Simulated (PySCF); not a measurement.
# OH (SMILES [OH]): UTPSS/aug-cc-pVTZ

What is the vertical electron affinity of OH at UTPSS/aug-cc-pVTZ? The job is set up through a Python script.

Program for the calculation: PySCF 2.14.0.

2 further runs of the same task are left out: 2 set aside as unsound or not needed. Runs told in other sessions of the task aren't counted.

**What is known from experiment.**

The best established values for the free radical concern the A ²Σ⁺–X ²Π transition. Comb-referenced laser-induced fluorescence on a cold molecular beam puts the v = 0 origin of A at 971954529.2 MHz for ¹⁶OH and at 973940524.8 MHz for ¹⁶OD, the latter with errors of 0.021 and 0.062 MHz [1]. These are origins of an effective Hamiltonian written in N². The stretch is softer in A than in X, so zero-point energy lowers the origin by roughly 280 cm⁻¹ in OH and 200 cm⁻¹ in OD relative to the difference between the potential minima.

For OD, a fit to earlier term values gives 32528.873 cm⁻¹, counted from the lowest X level [2]. This is about 42 cm⁻¹ above the beam value because the zero of energy differs.

The rotational constants of A (v = 0) are 508601.5809 ± 0.0053 MHz for OH and 271124.841 ± 0.013 MHz for OD [1]. For X (v = 0), a global fit from earlier work gives 555661.4693 and 296158.6891 MHz [1], while another set based on earlier data has 18.5504 and 9.8831 cm⁻¹ [2]. The two OH values differ by about 0.016 cm⁻¹, probably through the form of the Hamiltonian. The spin-orbit constant of X in OH, also from earlier data, is −139.0746 cm⁻¹ [2].

Hyperfine constants of A (v = 0) come from fits that join the beam lines to earlier splittings. For the proton, b_F is 772.077 ± 0.026 MHz and c is 161.732 ± 0.068 MHz; for the deuteron they are 118.468 ± 0.020 and 24.863 ± 0.056 MHz, with eQq₀ = 0.277 ± 0.026 MHz [1]. The ratios of H to D, near 6.5, are those expected from the nuclear moments.

The D ²Σ⁻ state was measured by vacuum-ultraviolet Fourier-transform absorption in discharges through water vapour and helium. Counted from the lowest X level, its v = 0 and v = 1 origins are 81798.3457 ± 0.0084 and 84361.745 ± 0.033 cm⁻¹ in OH, and 81904.8700 ± 0.0092 and 83813.5024 ± 0.0059 cm⁻¹ in OD [2]. The vibrational intervals are thus 2563.40 and 1908.63 cm⁻¹. In OD, B is 8.22893 ± 0.00045 cm⁻¹ for v = 0 and 8.0568 ± 0.0059 cm⁻¹ for v = 1 [2].

Matrix values are less direct. The OH stretch lies at 3548.5 cm⁻¹ in irradiated, carbon-doped solid argon at 10 K [4]. A harmonic frequency for the free radical should be roughly 190 cm⁻¹ higher, mostly through anharmonicity, with some 20 cm⁻¹ due to the matrix. In solid neon at 7 K, OH from photolysed trace water shows sharp lines at 308 and 283 nm [3], which match the 0–0 and 1–0 bands of A–X.

The most doubtful value for structural comparison is B = 15.201 ± 0.014 cm⁻¹ for D (v = 0) in OH, a locally perturbed level fitted with higher-order terms [2]. It is about two per cent below what mass scaling from OD gives.

Sources

[1] "Precision spectra of $A\, ^2\Sigma^+,v'=0 \leftarrow X\, ^2\Pi_{3/2},v''=0,J''=3/2$ transitions in $^{16}$OH and $^{16}$OD" (2018, arXiv:1805.10194)
[2] "High-resolution one-photon absorption spectroscopy of the $D\,{}^2\Sigma^- \leftarrow X\,{}^2\Pi$ system of radical OH and OD" (2017, arXiv:1709.02509)
[3] "Can neutral and ionized PAHs be carriers of the UV extinction bump and the diffuse interstellar bands?" (2011, arXiv:1108.2972)
[4] "Laboratory experiments on the low temperature formation of carbonaceous grains in the ISM" (2017, arXiv:1710.08445)

The runs below aren't set against these values.

### Step 1. The structure to begin with

OH has 2 atoms, charge 0, and is taken as a doublet. SMILES: `[OH]`. The shape is that of a GFN2-xTB optimisation.

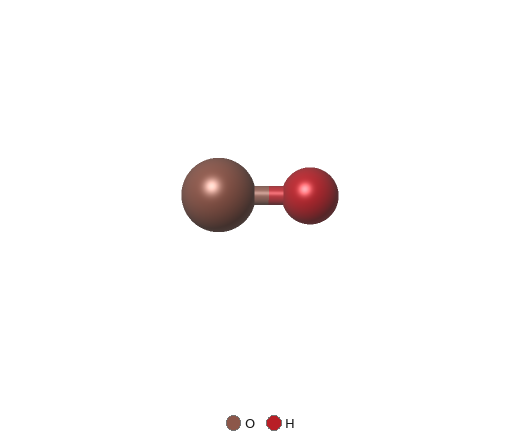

The structure, seen from a chosen angle (oxygen brown, hydrogen red).

### Step 2. A single-point energy at UTPSS/aug-cc-pVTZ

The input, run.py:

```python
# [OH]
from pyscf import gto, dft

system = gto.M(
    atom=[
    ('O', (0.411770, -0.131830, 0.212430)),
    ('H', (-0.411770, 0.131830, -0.212430)),
],
    max_memory=1860,
    basis='aug-cc-pvtz',
    verbose=4,
    spin=1,
)

mf = dft.UKS(system)
mf.xc = 'tpss'
mf.grids.level = 5
mf.conv_tol = 1e-10
mf.kernel()
if not mf.converged:
    mf = mf.newton().run(mf.mo_coeff, mf.mo_occ)

etot = mf.e_tot
print('E(%s) = %.9f' % ('TPSS', etot))
```

Launch:

```
OMP_NUM_THREADS=1 python run.py
```

The log of the run:

```text
PySCF version 2.14.0

[INPUT] num. atoms = 2
[INPUT] num. electrons = 9
[INPUT] charge = 0
[INPUT] spin (= nelec alpha-beta = 2S) = 1
[INPUT] symmetry False subgroup None
[INPUT] Mole.unit = angstrom
[INPUT] Symbol           X                Y                Z      unit          X                Y                Z       unit  Magmom
[INPUT]  1 O      0.411770000000  -0.131830000000   0.212430000000 AA    0.778132526312  -0.249122595001   0.401434520641 Bohr   0.0
[INPUT]  2 H     -0.411770000000   0.131830000000  -0.212430000000 AA   -0.778132526312   0.249122595001  -0.401434520641 Bohr   0.0

nuclear repulsion = 4.39400761915188
number of shells = 22
number of NR pGTOs = 83
number of NR cGTOs = 69
basis = aug-cc-pvtz
ecp = {}

******** <class 'pyscf.dft.uks.UKS'> ********
method = UKS
initial guess = minao
damping factor = 0
level_shift factor = 0
DIIS = <class 'pyscf.scf.diis.CDIIS'>
diis_start_cycle = 1
diis_space = 8
diis_damp = 0
SCF conv_tol = 1e-10
SCF conv_tol_grad = None
SCF max_cycles = 50
direct_scf = True
direct_scf_tol = 1e-13
number electrons alpha = 5  beta = 4
XC library pyscf.dft.libxc version 7.0.0
    S. Lehtola, C. Steigemann, M. J.T. Oliveira, and M. A.L. Marques.,  SoftwareX 7, 1–5 (2018)
XC functionals = tpss
    J. Tao, J. P. Perdew, V. N. Staroverov, and G. E. Scuseria.,  Phys. Rev. Lett. 91, 146401 (2003)
    J. Tao, J. P. Perdew, V. N. Staroverov, and G. E. Scuseria.,  Phys. Rev. Lett. 91, 146401 (2003)
radial grids:
    Treutler-Ahlrichs [JCP 102, 346 (1995); DOI:10.1063/1.469408] (M4) radial grids

becke partition: Becke, JCP 88, 2547 (1988); DOI:10.1063/1.454033
pruning grids: <function nwchem_prune>
grids dens level: 5
symmetrized grids: False
atomic radii adjust function: <function treutler_atomic_radii_adjust>
small_rho_cutoff = 0
Set gradient conv threshold to 1e-05
tot grids = 66520
init E= -75.7049048269263
[... the frontier-level lines of each cycle are left out ...]



cycle= 1 E= -75.7435119453205  delta_E= -0.0386  |g|= 0.274  |ddm|= 0.591
cycle= 2 E= -75.7063780173695  delta_E= 0.0371  |g|= 0.418  |ddm|= 0.345
cycle= 3 E= -75.7722456331685  delta_E= -0.0659  |g|= 0.0255  |ddm|= 0.207
cycle= 4 E= -75.7724688360637  delta_E= -0.000223  |g|= 0.00636  |ddm|= 0.0148
cycle= 5 E= -75.772485196904  delta_E= -1.64e-05  |g|= 0.000677  |ddm|= 0.00464
cycle= 6 E= -75.7724855672161  delta_E= -3.7e-07  |g|= 0.000163  |ddm|= 0.00084
cycle= 7 E= -75.7724855979966  delta_E= -3.08e-08  |g|= 1.9e-05  |ddm|= 0.000314
cycle= 8 E= -75.7724855983419  delta_E= -3.45e-10  |g|= 4.22e-06  |ddm|= 2.86e-05
cycle= 9 E= -75.772485598364  delta_E= -2.21e-11  |g|= 2.07e-06  |ddm|= 7.4e-06
Extra cycle  E= -75.772485598378  delta_E= -1.4e-11  |g|= 2.07e-06  |ddm|= 6.41e-06
converged SCF energy = -75.772485598378  <S^2> = 0.75268235  2S+1 = 2.0026806
E(TPSS) = -75.772485598
```

It took 11 s on 1 thread of Arm Neoverse V1, shared host; peak memory 0.36 GiB.

### Step 3. The singlet anion, same level

The input, calc.py:

```python
from pyscf import gto, dft

system = gto.M(
    atom=[
    ('O', (0.411770, -0.131830, 0.212430)),
    ('H', (-0.411770, 0.131830, -0.212430)),
],
    max_memory=1860,
    spin=0,
    charge=-1,
    verbose=3,
    basis='aug-cc-pvtz',
)

mf = dft.RKS(system, xc='tpss')
mf.conv_tol = 1e-10
mf.grids.level = 5
mf.kernel()
if not mf.converged:
    mf = mf.newton().run(mf.mo_coeff, mf.mo_occ)

e_final = mf.e_tot
print(f'total energy: {e_final:.8f} hartree')
```

Launch:

```
OMP_NUM_THREADS=1 python calc.py
```

The log of the run:

```text
converged SCF energy = -75.8357701279902
total energy: -75.83577013 hartree
```

Run time: 6.3 s. Hardware: 1 thread of Arm Neoverse V1, shared host; peak memory 0.34 GiB.

### Step 4. Summary of results

At UTPSS/aug-cc-pVTZ:

| quantity | value |
| --- | --- |
| doublet OH: total energy | -75.77249 Eh |
| doublet OH: dipole moment | 1.60 D |
| doublet OH: HOMO energy (highest over α and β) | -7.53 eV |
| doublet OH: LUMO energy (lowest over α and β) | -5.97 eV |
| doublet OH: ⟨S²⟩ | 0.753 |
| singlet anion: total energy | -75.83577 Eh |
| singlet anion: HOMO energy | 2.23 eV |
| singlet anion: LUMO energy | 3.78 eV |
| singlet anion: HOMO–LUMO gap (to an unbound level, set by the basis) | 1.55 eV |
| vertical electron affinity (to the singlet anion) | 1.722 eV |

At fixed nuclei the extra electron is bound by 1.72 eV (40 kcal/mol). The HOMO (singlet anion) lies at positive energy, 2.23 eV, from the functional's self-interaction, a short basis or an electron that isn't bound; only total energies against the neutral tell.
